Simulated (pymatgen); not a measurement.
# Two forms of VCo₃ told apart by their powder lines

VCo₃ is shown here in two structures: cubic Pm3̄m with a = 3.478 Å, and hexagonal P6₃/mmc with a = 4.940 Å and c = 3.978 Å; both cells were computed by DFT. Both patterns are computed, not measured: kinematic X-ray intensities for Cu Kα₁ radiation (1.5406 Å) from 5° to 115°, with B factors of 0.8 to 1.1 Å² and neutral spherical atoms. Lines under 0.5 % of the strongest are left out.

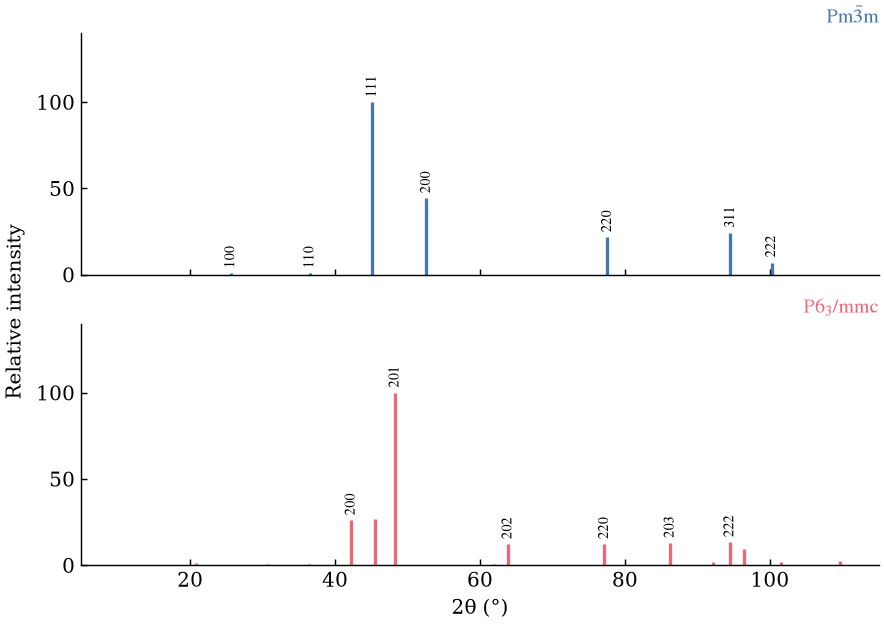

A line at 52.59° (44 %) points to Pm3̄m: P6₃/mmc has none within 0.6° of it. A line at 48.26° (100 %) points to P6₃/mmc: Pm3̄m has none within 0.6° of it. Both take about 10.5 Å³ an atom, so the density would hardly tell them apart. The simulation doesn't tell which of the two is stable.

Measured cost of the runs behind these results (pymatgen, X-ray powder pattern, VCo3): 2 runs, 1.2 to 1.3 s each, on 1 thread of Arm Neoverse V2, shared host.
